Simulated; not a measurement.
# MgO: what the fields show

Input

```
crystal:
  lattice:
    - [3.4182, 0.0, 0.0]
    - [-1.7091, 2.9602480352, 0.0]
    - [0.0, 0.0, 10.6938]
  atoms:
    - { symbol: Mg, position: [0.3333333333, 0.6666666667, 0.9695925587] }
    - { symbol: Mg, position: [0.0, 0.0, 0.2209429155] }
    - { symbol: Mg, position: [0.0, 0.0, 0.7209429155] }
    - { symbol: Mg, position: [0.6666666667, 0.3333333333, 0.4695925587] }
    - { symbol: O, position: [0.3333333333, 0.6666666667, 0.7799203897] }
    - { symbol: O, position: [0.0, 0.0, 0.5295423161] }
    - { symbol: O, position: [0.0, 0.0, 0.0295423161] }
    - { symbol: O, position: [0.6666666667, 0.3333333333, 0.2799203897] }
basis:
  ecutwfc: 520.0
kpoints:
  mp_grid: { grid: [9, 9, 4] }
hamiltonian:
  xc: pbesol
  pseudopotentials: { kind: paw, paw: { folder: soft_1 } }
scf:
  occupations: { method: gaussian, width: 0.05 }
output:
  forces: true
  stress: true
  eigenvalues: true
  write_density: true
  write_potential: true
  elf: true
  volumetric_format: npy
```

Run with:

```sh
dft run input.yaml --threads 2 --pin off --max-ram 4096MiB --backend cpu --events-out ev --progress --plain --runs-dir out
```

Below, planes, directions and counts refer to the conventional cell (a = 3.42 Å, b = 3.42 Å, c = 10.69 Å, α = 90.00°, β = 90.00°, γ = 120.00°).

Space group P6₃mc; a point of a scan over the structure, not its minimum; a structure from a database of computed crystals, not necessarily the ambient phase; computed pressure about −12 GPa in this cell; PAW files of the earlier set (soft_1).

These are results of an electronic-structure code, DFT PBEsol, scalar-relativistic, plane waves, PAW, not measurements.

In a PAW calculation such maps are meaningful between the atoms, not at the nuclei.

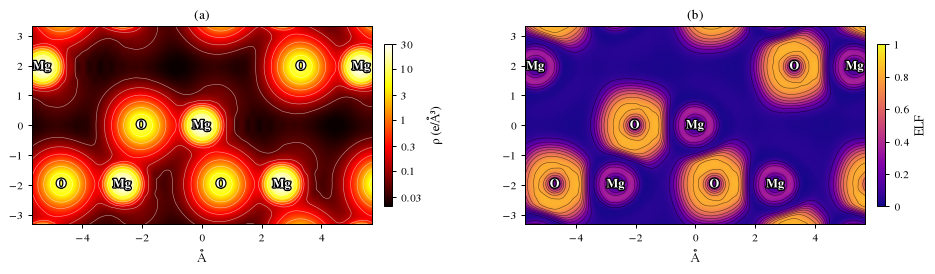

Figure 1. (a) valence electron density; (b) electron localisation function on the (110) plane of the conventional cell.

**What does the map show?**

Atoms in the plane: Mg and O. Mg–O (2.03 Å): ρ is about 0.41 e/Å³ halfway; the ELF peaks at about 0.85 in the valence shell of O, 0.7 Å from its nucleus, and is about 0.40 at the midpoint: a largely ionic contact. Mg–O (2.07 Å): the density is about 0.37 e/Å³ at the midpoint; the ELF peaks at about 0.85 in the valence shell of O, 0.6 Å from its nucleus, and is about 0.40 at the midpoint; a largely ionic contact. Between the atoms the lowest density in this plane is 0.02 e/Å³.

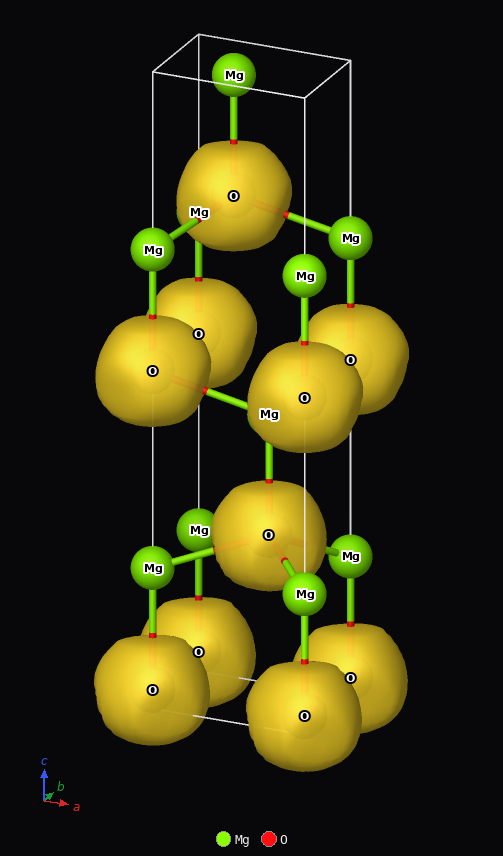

Figure 2. Isosurface of the electron localisation function at 0.7 (yellow), seen slightly off an axis. Core shells and regions of very low density are left out. Sticks mark near contacts.

**Where are the electrons localised?**

At this value the surface marks out four regions wrapped around O (the valence shell of each), counted in one cell of 8 atoms. Regions shared between cells count once.

**Does the calculation make it a metal, or give it a gap?**

It is gapped, with a Kohn–Sham gap of 2.8 eV on the k-point mesh (the band edges may lie off the mesh, which would make the gap smaller).

Time and hardware: the PBEsol single point behind this (8 atoms in its input) needed 21 s on 2 threads of Arm Neoverse N1, with a peak memory of 0.44 GiB. The host was shared, and the program was a development build.
